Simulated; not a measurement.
**CH₅GeO₂ radical: trial inputs and their diagnosis**

3 inputs were typed for CH₅GeO₂ radical. Each is run as it stands; the log then has to tell whether the result can be used.

The runs use an electronic-structure code, Gaussian basis; the settings change from run to run.

## 1. The geometry

An earlier PBE0-D4 in a triple-zeta def2 set relaxation fixed the geometry.

SMILES `[CH3][Ge]([OH])[OH]`, 9 atoms, charge 0, spin multiplicity 2.

Atoms are counted from 1 here; the program's logs count them from 0.

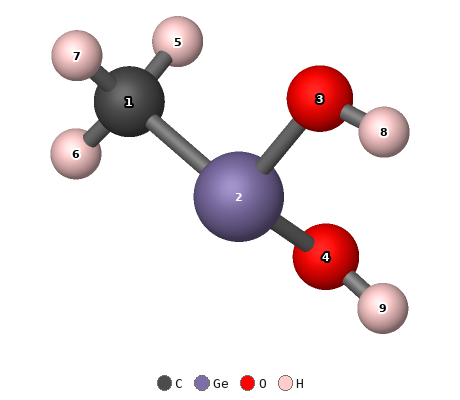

The structure; carbon dark grey, germanium purple, oxygen red, hydrogen pink; atoms are numbered from 1 in the order of the file.

As a file:

```xyz
9
CH5GeO2
C    -0.0003    1.1288   -0.8961
Ge    0.4209   -0.0595    0.5930
O     1.0134   -1.5592   -0.1886
O    -1.1534   -0.3631    1.3949
H    -0.7624    0.6321   -1.5003
H    -0.3862    2.0758   -0.5216
H     0.8919    1.3006   -1.4967
H     1.1590   -2.2863    0.4208
H    -1.0943   -0.9155    2.1774
```

## 2. Attempt 1

in.yaml reads:

```yaml
crystal:
  periodic: [false, false, false]
  atoms:
    - {symbol: C, position_ang: [-0.000273, 1.128783, -0.896064]}
    - {symbol: Ge, position_ang: [0.420920, -0.059505, 0.592991]}
    - {symbol: O, position_ang: [1.013401, -1.559164, -0.188572]}
    - {symbol: O, position_ang: [-1.153430, -0.363129, 1.394937]}
    - {symbol: H, position_ang: [-0.762353, 0.632126, -1.500255]}
    - {symbol: H, position_ang: [-0.386179, 2.075775, -0.521640]}
    - {symbol: H, position_ang: [0.891854, 1.300642, -1.496674]}
    - {symbol: H, position_ang: [1.158957, -2.286311, 0.420783]}
    - {symbol: H, position_ang: [-1.094298, -0.915515, 2.177396]}
basis:
  gaussian: {orbitals: ANO-RCC-VTZP}
magnetization: {spin_polarized: true, initial_magnetization: 5}
hamiltonian: {xc: {name: HSE06}, dispersion: d3bjatm}
output: {forces: true}
```

Run with:

```
> dft run in.yaml --threads 4 --pin off --events-out ev --progress --plain --max-ram 10444MiB
```

Output, cut to the lines that bear on the results:

```text
Functional definition: HSE06
  name "HSE06"
  cite "Heyd, Scuseria & Ernzerhof, J. Chem. Phys. 118, 8207 (2003) doi:10.1063/1.1564060"
  cite "Krukau, Vydrov, Izmaylov & Scuseria, J. Chem. Phys. 125, 224106 (2006) doi:10.1063/1.2404663"
  cite "Heyd & Scuseria, J. Chem. Phys. 120, 7274 (2004) doi:10.1063/1.1668634"
  cite "Ernzerhof & Perdew, J. Chem. Phys. 109, 3313 (1998) doi:10.1063/1.476928"
  cite "Perdew, Burke & Ernzerhof, Phys. Rev. Lett. 77, 3865 (1996) doi:10.1103/PhysRevLett.77.3865"
  parent pbe
[...]
  # The whole range is PBE's own exchange, as in plane waves. The composition of these papers is wPBEh.
[...]
1474 factors; their error is unknown
113 factors; integrals over basis functions are off by at most 7.3e-7 eV
[...]
mean field -62303.52516770 eV, -2289.6123190669 hartree, gradient 1.7e-5 eV, S^2 8.757171; 8 other end points of the search recorded, 0 dependent functions left out
[...]
reference -62303.52523305 eV, -2289.6123214683 hartree; 32, 27 occupied and 171, 176 virtual orbitals, 1474 factors
Total energy: -62303.62759716 eV, -2289.6160832801 hartree
Relativity: scalar
Atom 0 at    -0.000273     1.128783    -0.896064 Å, force    -0.033853     0.556515    -0.428529 eV/Å
Atom 1 at     0.420920    -0.059505     0.592991 Å, force     3.400342     5.677271     0.528572 eV/Å
Atom 2 at     1.013401    -1.559164    -0.188572 Å, force     0.554825    -1.669179    -4.901610 eV/Å
Atom 3 at    -1.153430    -0.363129     1.394937 Å, force    -4.928076     0.830638    -1.260185 eV/Å
Atom 4 at    -0.762353     0.632126    -1.500255 Å, force    -0.053474    -0.113123     0.042125 eV/Å
Atom 5 at    -0.386179     2.075775    -0.521640 Å, force     0.022488    -0.050811    -0.017864 eV/Å
Atom 6 at     0.891854     1.300642    -1.496674 Å, force    -0.019925    -0.012906     0.058113 eV/Å
Atom 7 at     1.158957    -2.286311     0.420783 Å, force     0.967643    -3.181451     2.475092 eV/Å
Atom 8 at    -1.094298    -0.915515     2.177396 Å, force     0.090031    -2.036953     3.504287 eV/Å
Dipole moment:    -0.085466     0.618866    -0.626722 e Å
```

Wall time 22 s (4 threads of Arm Neoverse V1, shared host); peak memory 0.99 GiB.

What is wrong: It ended without an error, which proves nothing about the input. The spin is set far too high for this molecule. It asks for 5 unpaired electrons; the ground state has 1. Its energy belongs to an excited spin state, not the ground state. Cure: set initial_magnetization back to that of the ground state.

## 3. Attempt 2

in.yaml reads:

```yaml
crystal:
  periodic: [false, false, false]
  atoms:
    - {symbol: C, position_ang: [-0.008494, 1.117487, -0.861002]}
    - {symbol: Ge, position_ang: [0.395917, -0.004783, 0.568056]}
    - {symbol: O, position_ang: [1.085121, -1.386885, -0.071874]}
    - {symbol: O, position_ang: [-1.179609, -0.356233, 1.456300]}
    - {symbol: H, position_ang: [-0.665604, 0.563811, -1.531763]}
    - {symbol: H, position_ang: [-0.317082, 2.154200, -0.522486]}
    - {symbol: H, position_ang: [1.063585, 1.369966, -1.380538]}
    - {symbol: H, position_ang: [1.158429, -2.181016, 0.518085]}
    - {symbol: H, position_ang: [-1.052588, -0.826802, 2.156899]}
basis:
  gaussian: {orbitals: aug-cc-pVTZ}
magnetization: {spin_polarized: true, initial_magnetization: 2}
hamiltonian: {xc: {name: wPBEh}}
output: {forces: true}
```

The command is unchanged.

Output:

```text
Error: a molecule whose nuclei and cores have a total charge of 59 cannot have a net charge of 0 together with 2 unpaired electrons
```

It took 0.05 s on 4 threads of Arm Neoverse V1, shared host.

What is wrong: The program refused the input. The number of unpaired electrons doesn't fit the electron count. Its coordinates are also moved off the relaxed structure. Fix: make charge and initial_magnetization agree: an even electron count takes an even number of unpaired electrons.

## 4. Attempt 3

in.yaml reads:

```yaml
crystal:
  periodic: [false, false, false]
  atoms:
    - {symbol: C, position_ang: [-0.000273, 1.128783, -0.896064]}
    - {symbol: Ge, position_ang: [0.420920, -0.059505, 0.592991]}
    - {symbol: O, position_ang: [1.013401, -1.559164, -0.188572]}
    - {symbol: O, position_ang: [-1.153430, -0.363129, 1.394937]}
    - {symbol: H, position_ang: [-0.762353, 0.632126, -1.500255]}
    - {symbol: H, position_ang: [-0.386179, 2.075775, -0.521640]}
    - {symbol: H, position_ang: [0.891854, 1.300642, -1.496674]}
    - {symbol: H, position_ang: [1.158957, -2.286311, 0.420783]}
    - {symbol: H, position_ang: [-1.094298, -0.915515, 2.177396]}
basis:
  gaussian: {orbitals: def2-TZVPP}
magnetization: {spin_polarized: true, initial_magnetization: 1}
hamiltonian: {xc: {name: PBE0}, dispersion: rvv10}
output: {forces: true}
```

Launched as before.

Output:

```text
Error: inconsistent input (hamiltonian.dispersion, hamiltonian.xc): `dispersion: rvv10` has no transferable b for PBE exchange — Sabatini et al. (2013) fitted b=6.3 to rPW86, and the PBE refits of Peng & Perdew (2017) are task-dependent (b=6.6 S22 / b=10.0 layered). Use `xc: {exchange: rpw86, correlation: pbe}` for the original rVV10 or `xc: r2scan` for the r²SCAN+rVV10 pairing
```

Wall time 0.05 s (4 threads of Arm Neoverse V1, shared host).

What is wrong: The program refused the input. The dispersion term doesn't go with the functional. To mend it, leave the dispersion key out, or pick one that has parameters for this functional.

## 5. Summary

```
attempt               level      ended                                                            cause    time
      1  HSE06/ANO-RCC-VTZP  converged                   the spin is set far too high for this molecule    22 s
      2   wPBEh/aug-cc-pVTZ    refused  the number of unpaired electrons doesn't fit the electron count  0.05 s
      3     PBE0/def2-TZVPP    refused               the dispersion term doesn't go with the functional  0.05 s
```

In words: 1 converged, 2 refused. A refusal costs next to no computing time. The dangerous case is the input that converges on a wrong geometry, charge, spin, basis or grid: often only a look at the input shows it.
